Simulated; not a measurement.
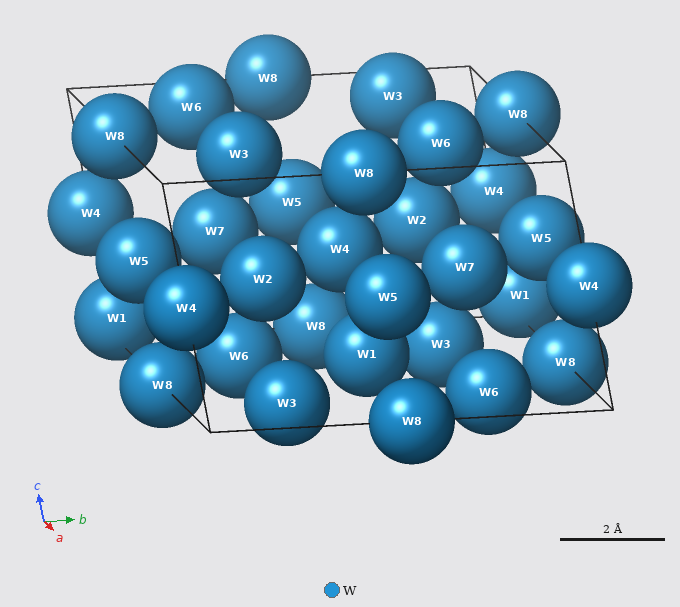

Figure 1. The structure as given in the input (spheres-only view of the cell 2 times as large as that of the calculation, set on its symmetry axes, seen slightly off an axis; atoms are numbered from 1 in the order of the input). An atom can appear more than once, as a periodic image.

**Single-point calculation of W**

System: W (Cm, 8 atoms in the cell).
Method: DFT r2SCAN, scalar-relativistic, plane waves, PAW, no spin polarisation.

The structure derives from an entry of the Crystallography Open Database. It belongs to a series of runs on one base structure; here: atom 1 (W) moved by (-0.450, -0.225) A along y and z. Figures and captions count atoms from 1; the log counts them from 0 in places.

Input file
```yaml
crystal:
  lattice:
    - [0.0, 4.0171526489, 4.0171526489]
    - [4.0171526489, 0.0, 4.0171526489]
    - [4.0171526489, 4.0171526489, 0.0]
  atoms:
    - { symbol: W, position: [-0.0840147312, 0.0280049104, -0.0280049104] }
    - { symbol: W, position: [0.0, 0.0, 0.5] }
    - { symbol: W, position: [0.0, 0.5, 0.0] }
    - { symbol: W, position: [0.0, 0.5, 0.5] }
    - { symbol: W, position: [0.5, 0.0, 0.0] }
    - { symbol: W, position: [0.5, 0.0, 0.5] }
    - { symbol: W, position: [0.5, 0.5, 0.0] }
    - { symbol: W, position: [0.5, 0.5, 0.5] }
basis:
  ecutwfc: 500
kpoints:
  mp_grid: { grid: [14, 14, 14] }
hamiltonian:
  xc: r2scan
scf:
  occupations: { method: gaussian, width: 0.15 }
output:
  forces: true
  stress: true
  eigenvalues: true
```

Run on 2 threads of Oxide Virtual Turin-like (Zen 5), 32 GiB of memory available, shared host.

Launched with:
```bash
dft run input.yaml --threads 2 --pin off --max-ram 5120MiB --backend cpu --events-out ev --progress --plain --runs-dir out
```

What the program printed
```
Engine: dft, x86_64-unknown-linux-gnu
Pseudopotentials: kind: paw
Pseudopotential: W, paw, valence charge 14, recommended cutoff 500 eV (meta_gga), W.paw
Functional definition: r2SCAN
  parameter k0 = 0.174
  parameter k1 = 0.065
  parameter a1 = 4.9479
  exchange = r2scan_x(k0 = k0, k1 = k1, a1 = a1)
  correlation = r2scan_c
Crystal: 8 atoms, lattice volume = 129.654 Å³
Basis set: ecut = 500 eV, 3287 PW (Γ), exchange–correlation on 180×180×180 points (64 copies of the dense FFT grid, shifted against one another)
Bands: 68, of which v1, the nominal top of the filled ones, is band 56 counted from 1 (55 counted from 0)
Symmetry: 2 space group operations
Space group: Cm (ITA 8), of the structure as read, at distance tolerance 5.1e-5 Å
k-points: 744 of 2744 (time reversal used)
Non-local potential: W, projectors of the file, l = 0: 3, l = 1: 2, l = 2: 2, l = 3: 1
PAW form: soft (Blöchl's): semilocal exchange-correlation on the pseudo side does not see the compensation charge
PAW frozen core: W, regenerated for the run's functional (the file was generated under x = pbe(κ = 0.804, μ = 0.2195149727645171), c = pbe(β = 0.06672455060314922))
PAW one-centre angular grid: W, 590 points (default); XC on 160 Gauss nodes
Initial density: superposition of atomic densities (neutral atoms: chi_scale 0, normalization atom), corrected by the library's trained network
Initial wavefunctions: pseudopotential atomic-orbital guess
Functional: x = r2scan, c = r2scan; τ floored in thin density (d = 2e-4 eV/Å³)
SCF iter   1: F=—  HF=-83172.814649 eV  |F-HF|=—  |Δ(HF+E_count)|=         —  Δρ=1.05e-2  dr2=1.46e-1  dr2_τ=4.04e-1  ethr=1.77e-3  ⟨swp⟩=4.6  Hψ=188528  notcnv=0
preconditioner: auto → Kerker (q_TF=auto, 2.663 Å⁻¹)  [metal: Δε(μ)=0.002 eV  Ē_g=4.964 eV  σ=0.150 eV  W_gap=0.01  n_scr=50 (ndim 8)  ℏωp=22.6 eV  f_vac=0.000  D(μ)=6.13/eV (n_scr^D=58)]
SCF iter   2: F=—  HF=-83172.936224 eV  |F-HF|=—  |Δ(HF+E_count)|=   1.22e-1  Δρ=6.34e-3  dr2=3.84e-2  dr2_τ=3.40e-3  ethr=1.30e-4  ⟨swp⟩=2.6  Hψ=74573  notcnv=0
SCF iter   3: F=—  HF=-83172.939121 eV  |F-HF|=—  |Δ(HF+E_count)|=   2.90e-3  Δρ=2.04e-3  dr2=1.08e-2  dr2_τ=2.12e-3  ethr=3.43e-5  ⟨swp⟩=2.0  Hψ=66333  notcnv=0
SCF iter   4: F=—  HF=-83172.938651 eV  |F-HF|=—  |Δ(HF+E_count)|=   4.70e-4  Δρ=4.79e-4  dr2=3.03e-4  dr2_τ=2.05e-5  ethr=9.61e-6  ⟨swp⟩=2.0  Hψ=65017  notcnv=0
SCF iter   5: F=—  HF=-83172.938678 eV  |F-HF|=—  |Δ(HF+E_count)|=   2.76e-5  Δρ=1.33e-4  dr2=4.71e-5  dr2_τ=7.26e-6  ethr=2.71e-7  ⟨swp⟩=2.0  Hψ=66512  notcnv=0
SCF iter   6: F=—  HF=-83172.938852 eV  |F-HF|=—  |Δ(HF+E_count)|=   1.74e-4  Δρ=7.19e-5  dr2=1.46e-5  dr2_τ=2.61e-6  ethr=4.20e-8  ⟨swp⟩=2.0  Hψ=66826  notcnv=0
SCF iter   7: F=—  HF=-83172.938851 eV  |F-HF|=—  |Δ(HF+E_count)|=   1.24e-6  Δρ=2.34e-5  dr2=7.06e-7  dr2_τ=8.99e-8  ethr=1.30e-8  ⟨swp⟩=2.0  Hψ=64823  notcnv=0
SCF iter   8: F=—  HF=-83172.938851 eV  |F-HF|=—  |Δ(HF+E_count)|=   2.29e-7  Δρ=7.20e-6  dr2=1.18e-7  dr2_τ=1.76e-8  ethr=8.93e-11  ⟨swp⟩=11.1  Hψ=224802  notcnv=0
SCF iter   9: F=-83172.938851 eV  HF=-83172.938851 eV  |F-HF|=1.29e-8  |Δ(HF+E_count)|=   1.08e-8  Δρ=2.92e-6  dr2=2.14e-8  dr2_τ=3.96e-9  ethr=8.93e-11  ⟨swp⟩=4.6  Hψ=152733  notcnv=0
SCF 1 converged in 9 iterations: F = -83172.938851 eV  dr2 = 2.14e-8
  greatest PAW one-centre occupation: 0.999 electrons in one spin orbital (limit 2), on the W atom at site 5 (counted from 0), in its partial waves of l = 0
```

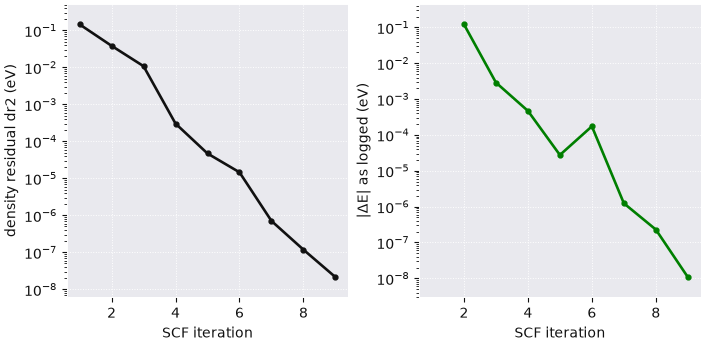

Figure 2. Convergence of the self-consistent field: density residual dr2 and size of the energy change against the SCF iteration. The residual falls at every step.

```
SCF converged after 9 iterations
Free energy (F): -83172.938851 eV
Harris-Foulkes:  -83172.938851 eV  (|F-HF|=1.29e-8)
Internal energy: -83172.870354 eV  (E = F + TS)
E sigma→0 (E₀):  -83172.904602 eV
Entropy (-TS):   -0.068497 eV (-8.562 meV/atom)
Fermi energy:    21.509294 eV
--- Per-component energies (eV) ---
  E_band       = -817.443815
  E_kinetic    = 3610.950576
  E_local      = -5098.033511  (includes V_loc(G=0)·N_el)
  E_nonlocal   = 15.307639
  E_hartree    = 1846.253074
  E_xc         = -1991.562308
  E_vxc        = -2079.021038  (∫ρ·V_xc dr)
  E_paw        = -68746.915516  (= ΣΔE_a)
  E_vpaw       = -1067.082987  (= ΣTr[D̂ρ^β])
  E_aug_tail   = -0.000386  (compensation charges beyond the density's cutoff)
  E_vtau       = 107.930389  (kinetic-family band-sum trace: ∫τ·v_τ [+ j·A + Jᵃ·Aᵃ] dr)
  E_ewald      = -12804.166331
  E_core_change = -4.703590  (= ΣΔE_core)
  E_smearing   = -0.068497  (= −TS)
  E_closure    = 0.000000  (closes the sum)
  Σ components = -83172.938851   (vs F -83172.938851, Δ=0.00e0)
--- Forces (eV/Å), atoms counted from 1 ---
  atom   1  W      0.00000000     3.55276068     1.17152332
  atom   2  W     -2.14116448    -1.14507309     0.78032545
  atom   3  W     -0.82430548     0.82029152    -0.42083713
  atom   4  W      0.00000000    -0.42042474     1.45475494
  atom   5  W      0.00000000    -2.60611686    -3.28064677
  atom   6  W      0.82430548     0.82029152    -0.42083713
  atom   7  W      2.14116448    -1.14507309     0.78032545
  atom   8  W      0.00000000     0.12342074    -0.06455539
  max |Σ_I F_I| component: 7.67e-5 eV/Å
--- Stress (GPa, compression-positive) ---
       10.763184       0.000000       0.000000
        0.000000       0.677290      -3.231858
        0.000000      -3.231858       9.474079
  P = ⅓ Tr σ = 6.9715 GPa (69.715 kbar)
--- Band table (eV; the first three rows and the last of 744) ---
  k-point 0: bands = ["-54.0442", "-53.9726", "-53.9038", "-53.9006", "-53.8841", "-53.8462", "-53.8218", "-53.6347", "-18.5902", "-18.4001", "-18.3225", "-18.2757", "-18.2198", "-18.2175", "-18.1671", "-17.6076", "-17.5394", "-17.4902", "-17.4350", "-17.3860", "-17.3752", "-17.2384", "-17.2300", "-17.1957", "-17.1643", "-17.1504", "-17.0698", "-17.0540", "-17.0370", "-16.9614", "-16.8889", "-16.6523", "11.9621", "15.4392", "15.4482", "15.5327", "15.5601", "15.6882", "15.6922", "15.7496", "16.4743", "16.7187", "16.7370", "19.8495", "20.0116", "20.1620", "20.5618", "20.7268", "20.7514", "20.7640", "20.8247", "20.9170", "21.1655", "21.2308", "21.9820", "22.0423", "22.2013", "22.2473", "23.5877", "23.8870", "24.6357", "24.7287", "24.8917", "26.2299", "26.4573", "26.4960", "26.6208", "26.7550"]
  k-point 1: bands = ["-54.0428", "-53.9726", "-53.9045", "-53.9006", "-53.8842", "-53.8464", "-53.8223", "-53.6347", "-18.5856", "-18.3912", "-18.3129", "-18.2685", "-18.2116", "-18.2097", "-18.1605", "-17.6114", "-17.5438", "-17.4945", "-17.4350", "-17.3850", "-17.3753", "-17.2454", "-17.2344", "-17.2002", "-17.1716", "-17.1538", "-17.0739", "-17.0558", "-17.0438", "-16.9693", "-16.8918", "-16.6522", "12.0224", "15.4590", "15.4808", "15.5689", "15.5903", "15.7288", "15.7519", "15.7921", "16.5072", "16.7588", "16.7764", "19.7967", "19.9921", "20.1277", "20.5497", "20.6608", "20.7495", "20.7868", "20.8043", "20.9401", "21.1966", "21.2662", "21.8432", "21.9177", "22.0885", "22.2499", "23.4924", "23.8302", "24.3895", "24.5267", "24.8263", "26.1863", "26.3487", "26.4162", "26.6302", "26.6939"]
  k-point 2: bands = ["-54.0386", "-53.9728", "-53.9068", "-53.9007", "-53.8844", "-53.8467", "-53.8236", "-53.6347", "-18.5722", "-18.3668", "-18.2852", "-18.2462", "-18.1898", "-18.1843", "-18.1416", "-17.6279", "-17.5485", "-17.5074", "-17.4375", "-17.3840", "-17.3715", "-17.2721", "-17.2448", "-17.2102", "-17.1985", "-17.1572", "-17.0955", "-17.0638", "-17.0559", "-16.9899", "-16.8976", "-16.6519", "12.2007", "15.4632", "15.5880", "15.6765", "15.7134", "15.8525", "15.9071", "15.9288", "16.6047", "16.8702", "16.9030", "19.6097", "19.8940", "20.0641", "20.3731", "20.5498", "20.7137", "20.8701", "20.8870", "21.0357", "21.2438", "21.3162", "21.4869", "21.6487", "21.8836", "22.1316", "23.1991", "23.5651", "23.8008", "24.1405", "24.6521", "26.0066", "26.0972", "26.2019", "26.3336", "26.4894"]
  k-point 743: bands = ["-53.9916", "-53.9729", "-53.9319", "-53.9009", "-53.8949", "-53.8520", "-53.8315", "-53.6335", "-18.3935", "-18.1315", "-18.0156", "-17.9207", "-17.9065", "-17.8527", "-17.8298", "-17.8232", "-17.7034", "-17.6552", "-17.6136", "-17.5878", "-17.5401", "-17.5278", "-17.4650", "-17.2894", "-17.2482", "-17.2160", "-17.1807", "-17.1758", "-17.1673", "-17.0338", "-16.9252", "-16.6915", "15.0099", "15.1333", "16.9519", "16.9788", "17.1700", "17.2116", "17.2980", "17.4912", "17.6931", "18.4003", "18.7192", "18.7359", "19.0217", "19.2123", "19.2272", "19.2566", "19.3212", "19.3684", "19.4800", "19.5355", "19.7775", "20.0235", "21.0092", "21.2532", "21.9705", "22.3164", "22.3179", "22.4067", "22.7987", "23.0296", "23.2465", "23.3410", "23.3885", "23.5640", "23.7456", "23.8697"]
```

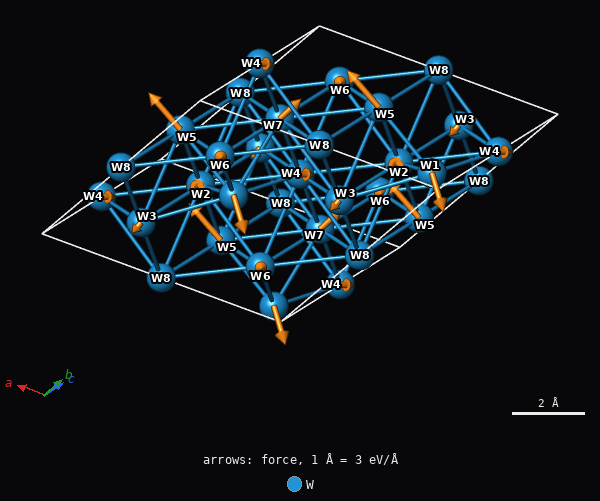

Figure 3. Forces on the atoms as orange arrows (ball-and-stick view of the cell 2 times as large as that of the calculation, set on its symmetry axes, seen at an oblique angle; atoms are numbered from 1 in the order of the input); the smallest are left out. The largest act on W5 (4.19 eV/Å); W1 (3.74 eV/Å); W2, W7 (2.55 eV/Å); W4 (1.51 eV/Å). The geometry is not a stationary point of this energy.

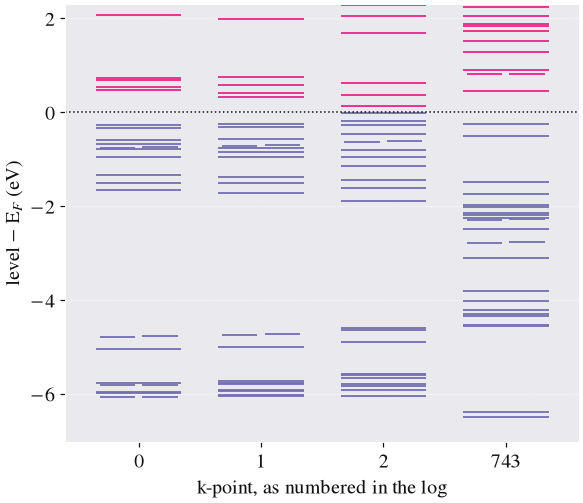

Figure 4. Kohn–Sham levels near the Fermi level (dotted) at the few k-points that the log prints; levels within 0.02 eV of each other stand side by side. The system is metallic on the full mesh.

Summary

| quantity | value |
| --- | --- |
| outcome | converged |
| space group (tolerance 0.01 Å) | Cm (8) |
| electrons treated | 112 |
| free energy | −83172.9389 eV |
| Fermi energy | 21.509 eV |
| gap on the k-point mesh | none (metallic) |
| pressure | 6.97 GPa |
| largest force (length of the vector) | 4.190 eV/Å |
| wall time | 4.3 min (CPU time 8.3 min) |
| peak memory | 5 GiB |

Remarks

Spin–orbit coupling is left out, which matters for W.
